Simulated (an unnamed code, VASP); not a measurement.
# Cross-check of Te2Pt (Moncheite) between VASP and the unnamed code, part 2 of 2

Wanted: the spread between two codes on one cell, functional and k mesh.  The cell comes out of the VASP series on this material, whose earlier steps may have relaxed, scaled or displaced it; both programs get it as it stands.

VASP 6.6.1 and the unnamed code.

So far. Step 3 (VASP: band structure, PBE with D3(BJ)): The run ends at a pressure of 0.03 GPa, with forces up to 0.0013 eV/Å.

**5. VASP: band structure, PBE with D3(BJ), spin-orbit coupling**

Level of this step: PBE with D3(BJ), spin-orbit coupling; plane waves and PAW (Te, Pt) (VASP).

The same path points are solved in both programs, so levels can be compared one by one.

Input file INCAR:

```
SYSTEM = Te2Pt
PREC = Accurate
ENCUT = 400
EDIFF = 1E-06
NELM = 100
ISMEAR = 0
SIGMA = 0.05
LREAL = .FALSE.
ALGO = Normal
GGA = PE
IVDW = 12
LNONCOLLINEAR = .TRUE.
MAGMOM = 0 0 0 0 0 0 0 0 0
NBANDS = 34
GGA_COMPAT = .FALSE.
LASPH = .TRUE.
LSORBIT = .TRUE.
LMAXMIX = 4
LORBIT = 11
LWAVE = .FALSE.
LCHARG = .FALSE.
KPAR = 2
```

Input file POSCAR:

```
Te2Pt
1.0
    4.0457316313      0.0000000000      0.0000000000
   -2.0228658157      3.5037063697      0.0000000000
    0.0000000000      0.0000000000      5.1244101219
Te Pt
2 1
Direct
    0.3333333333      0.6666666667      0.2653140221
    0.6666666667      0.3333333333      0.7346859779
    0.0000000000      0.0000000000      0.0000000000
```

Input file KPOINTS:

```
Automatic mesh
0
Gamma
5 5 3
0 0 0
```

Input file KPOINTS_OPT:

```
Line mode
16
Line-mode
Reciprocal
  0.00000000   0.00000000   0.00000000 GAMMA
  0.50000000   0.00000000   0.00000000 M

  0.50000000   0.00000000   0.00000000 M
  0.33333333   0.33333333   0.00000000 K

  0.33333333   0.33333333   0.00000000 K
  0.00000000   0.00000000   0.00000000 GAMMA

  0.00000000   0.00000000   0.00000000 GAMMA
  0.00000000   0.00000000   0.50000000 A

  0.00000000   0.00000000   0.50000000 A
  0.50000000   0.00000000   0.50000000 L

  0.50000000   0.00000000   0.50000000 L
  0.33333333   0.33333333   0.50000000 H

  0.33333333   0.33333333   0.50000000 H
  0.00000000   0.00000000   0.50000000 A

  0.50000000   0.00000000   0.50000000 L
  0.50000000   0.00000000   0.00000000 M

  0.33333333   0.33333333   0.00000000 K
  0.33333333   0.33333333   0.50000000 H
```

PAW data sets: Te and Pt (PBE family, release 64).

Command:

```console
$ mpirun -np 2 vasp_ncl
```

Numbers of over 12 decimals in the logs are rounded to 6 here.

The program printed:

```text
[... set-up lines as in an earlier step ...]
 entering main loop
       N       E                     dE             d eps       ncg     rms          rms(c)
DAV:   1     0.907025949122E+02    0.90703E+02   -0.77262E+03   840   0.892E+02
DAV:   2    -0.931613126639E+01   -0.10002E+03   -0.94651E+02   984   0.185E+02
DAV:   3    -0.143540516979E+02   -0.50379E+01   -0.49368E+01   958   0.402E+01
DAV:   4    -0.144341938075E+02   -0.80142E-01   -0.80075E-01   960   0.572E+00
[...]
DAV:  13    -0.140508770885E+02    0.21009E-05   -0.23407E-06   888   0.115E-02    0.213E-02
DAV:  14    -0.140508783592E+02   -0.12707E-05   -0.93688E-07   684   0.668E-03    0.115E-02
DAV:  15    -0.140508787179E+02   -0.35871E-06   -0.28623E-07   562   0.364E-03
   1 F= -.15743584E+02 E0= -.15742658E+02  d E =-.185283E-02  mag=     0.0000    -0.0000    -0.0000
 Start KPOINTS_OPT (optional k-point list driver)
k-point batch [1-12\144]
       N       E                     dE             ncg
DAV:   1     0.228558040738E+04    0.66951E+03      816
DAV:   2     0.103165043052E+04   -0.12539E+04      996
DAV:   3     0.966562823627E+03   -0.65088E+02     1002
DAV:   4     0.965455543627E+03   -0.11073E+01      948
DAV:   5     0.965429059713E+03   -0.26484E-01      968
DAV:   6     0.965428039179E+03   -0.10205E-02      992
DAV:   7     0.965428020973E+03   -0.18206E-04      974
DAV:   8     0.965428020159E+03   -0.81389E-06      672
[...]
k-point batch [133-144\144]
       N       E                     dE             ncg
DAV:   1     0.211802946250E+04   -0.56867E+04      832
DAV:   2     0.896689433529E+03   -0.12213E+04     1008
DAV:   3     0.846259227896E+03   -0.50430E+02      986
DAV:   4     0.845488640992E+03   -0.77059E+00     1030
DAV:   5     0.845471404655E+03   -0.17236E-01     1000
DAV:   6     0.845470727704E+03   -0.67695E-03     1040
DAV:   7     0.845470700782E+03   -0.26923E-04      976
DAV:   8     0.845470699512E+03   -0.12693E-05      772
DAV:   9     0.845470699446E+03   -0.66225E-07      712
```

Parts of OUTCAR (step 5):

```text
 Edisp (eV)   -1.69271

  Total       0.17760     0.17760     0.20806    -0.00000     0.00000     0.00000
  in kB       3.91732     3.91732     4.58913    -0.00000     0.00000     0.00000
  external pressure =        4.14 kB  Pullay stress =        0.00 kB

 POSITION                                       TOTAL-FORCE (eV/Angst)
 -----------------------------------------------------------------------------------
     -0.00000      2.33580      1.35958         0.000000     -0.000000      0.025986
      2.02287      1.16790      3.76483        -0.000000      0.000000     -0.025986
      0.00000      0.00000      0.00000        -0.000000      0.000000      0.000000
 -----------------------------------------------------------------------------------
    total drift:                                0.000000     -0.000000     -0.000000

  FREE ENERGIE OF THE ION-ELECTRON SYSTEM (eV)
  ---------------------------------------------------
  free  energy   TOTEN  =       -15.7435843914 eV

  energy  without entropy=      -15.7417315609  energy(sigma->0) =      -15.74265798

 magnetization (x)
# of ion       s       p       d       tot
------------------------------------------
    1        0.000   0.000   0.000   0.000
    2        0.000   0.000  -0.000  -0.000
    3       -0.000   0.000   0.000   0.000
--------------------------------------------------
tot         -0.000   0.000  -0.000  -0.000

 magnetization (y)
# of ion       s       p       d       tot
------------------------------------------
    1       -0.000   0.000   0.000   0.000
    2       -0.000   0.000   0.000   0.000
    3        0.000   0.000   0.000   0.000
--------------------------------------------------
tot         -0.000   0.000   0.000   0.000

 magnetization (z)
# of ion       s       p       d       tot
------------------------------------------
    1        0.000   0.000   0.000   0.000
    2        0.000   0.000   0.000   0.000
    3        0.000   0.000   0.000   0.000
--------------------------------------------------
tot          0.000   0.000   0.000   0.000

[... 1 part as in an earlier step ...]

[... 2 further parts left out ...]
[key lines of the parts left out:]
E-fermi :   8.7827
```

The run ends at a pressure of 0.41 GPa, with forces up to 0.026 eV/Å.

**6. The unnamed code: band structure, PBE with D3(BJ), spin-orbit coupling**

The same cell, functional, mesh and smearing now go to the unnamed code, which takes its cutoff from its data sets.

The cell comes out of the VASP series on this material, whose earlier steps may have relaxed, scaled or displaced it; both programs get it as it stands.

Input file input.yaml:

```yaml
crystal:
  lattice:
    - [4.0457316313, 0.0, 0.0]
    - [-2.0228658157, 3.5037063697, 0.0]
    - [0.0, 0.0, 5.1244101219]
  atoms:
    - { symbol: Te, position: [0.3333333333, 0.6666666667, 0.2653140221] }
    - { symbol: Te, position: [0.6666666667, 0.3333333333, 0.7346859779] }
    - { symbol: Pt, position: [0.0, 0.0, 0.0] }
hamiltonian:
  xc: pbe
  pseudopotentials: { kind: paw_fr }
  dispersion: d3bj
magnetization:
  noncollinear: true
  spin_orbit: true
kpoints:
  mp_grid: { grid: [5, 5, 3] }
  band_path:
    path:
      - [0.0, 0.0, 0.0]
      - [0.13333, 0.0, 0.0]
      - [0.3, 0.0, 0.0]
      - [0.46667, 0.0, 0.0]
      - [0.46667, 0.06667, 0.0]
      - [0.41111, 0.17778, 0.0]
      - [0.35556, 0.28889, 0.0]
      - [0.28889, 0.28889, 0.0]
      - [0.17778, 0.17778, 0.0]
      - [0.06667, 0.06667, 0.0]
      - [0.0, 0.0, 0.03333]
      - [0.0, 0.0, 0.2]
      - [0.0, 0.0, 0.36667]
      - [0.0, 0.0, 0.5]
      - [0.16667, 0.0, 0.5]
      - [0.3, 0.0, 0.5]
      - [0.46667, 0.0, 0.5]
      - [0.46667, 0.06667, 0.5]
      - [0.41111, 0.17778, 0.5]
      - [0.35556, 0.28889, 0.5]
      - [0.28889, 0.28889, 0.5]
      - [0.17778, 0.17778, 0.5]
      - [0.06667, 0.06667, 0.5]
      - [0.5, 0.0, 0.46667]
      - [0.5, 0.0, 0.3]
      - [0.5, 0.0, 0.13333]
      - [0.33333, 0.33333, 0.0]
      - [0.33333, 0.33333, 0.16667]
      - [0.33333, 0.33333, 0.33333]
      - [0.33333, 0.33333, 0.5]
    npoints: 1
scf:
  occupations: { method: gaussian, width: 0.05 }
  n_extra_bands: 14
output:
  forces: true
  stress: true
  eigenvalues: true
```

Command:

```console
$ dft run input.yaml --threads 2 --pin off --max-ram 4608MiB --backend cpu --events-out ev --progress --plain --runs-dir out
```

The program printed:

```text
[...]
non-collinear run that drives no moment, with spin-orbit: no starting moment large enough to seed its density (crystal.atoms[].spin), no starting occupations that ask for one, no magnetisation constraint and no magnetic field, so the semilocal B_xc is pinned to zero
Crystal: 3 atoms, lattice volume = 72.639 Å³
[...]
k-point 1: bands = [... 46 lower, 13.1922, 13.1922, 13.5769, 13.5769, 15.7180, 15.7180, 15.9923, 15.9923, ... 10 higher]
  k-point 2: bands = [... 46 lower, 12.4427, 12.4427, 13.3959, 13.3959, 15.5676, 15.5676, 15.9430, 15.9430, ... 10 higher]
  k-point 11: bands = [... 46 lower, 11.3968, 11.3968, 12.1656, 12.1656, 15.0411, 15.0411, 16.2047, 16.2047, ... 10 higher]
[key lines of the parts left out:]
SCF converged after 8 iterations
Magnetization: |M| = 0.0000 μB,  M = (+0.0000, +0.0000, +0.0000) μB
Free energy (F): -26525.730690 eV
Fermi energy:    13.937337 eV
P = ⅓ Tr σ = 0.5293 GPa (5.293 kbar)
```

It took 16 s on 2 threads of Arm Neoverse V2, shared host; peak memory 0.56 GiB; 32 s of CPU time.

**7. Side by side**

What differs besides the data sets and the points named for the pairs above, as far as they apply: spin-orbit coupling enters by fully relativistic files in the unnamed code and inside the spheres in VASP; the data sets hold 50 valence electrons in the unnamed code (fully relativistic PAW (standard-fr) files) and 22 in VASP. Total energies have different zeros and are not compared.

Compared:

| quantity | unnamed code | VASP | difference |
| --- | --- | --- | --- |
| pressure (GPa) | 0.53 | 0.41 | +0.12 |

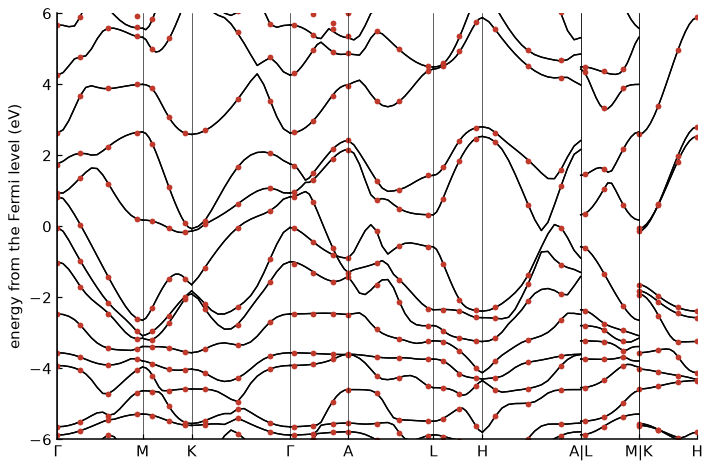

Bands from VASP (lines) and levels from the unnamed code (dots). Dots without a line are higher empty bands that the VASP plot leaves out.

At this near-relaxed geometry the largest component of a force difference is 11 meV/Å. Levels from 3 eV below to 2 eV above the Fermi level differ by 12 meV r.m.s. and 45 meV at most; each VASP level is matched to the nearest of the unnamed code, which flatters the figure a little. The unnamed code's pressure holds a Pulay correction of 0.04 GPa; VASP's holds none.

**8. Results**

```yaml
r_m_s_difference_of_levels_near_the_fermi_level_band_structure_pbe_with_d3_bj: 8.9 meV
r_m_s_difference_of_levels_near_the_fermi_level_band_structure_pbe_with_d3_bj_spin_orbit_coupling: 12 meV
```

**Reading.** The r.m.s. difference of levels near the Fermi level is 12 meV (band structure, PBE with D3(BJ), spin-orbit coupling), within the 80 meV picked in this series as the mark of a large difference. Differences of this kind measure data sets and numerical settings, not the functional's error against experiment.

[Lines on the potential files, build, host, timing and source positions are cut from VASP's logs without a mark.]

[Logs are printed without paths, hosts, clocks, repeated set-up lines and the standing remarks that a program may print on its own settings, such as how far it seeks lower states.]

[Hosts, paths, dates, database ids (printed as entryN), source tags and the programs' standing remarks are cut or masked in the printed files.]
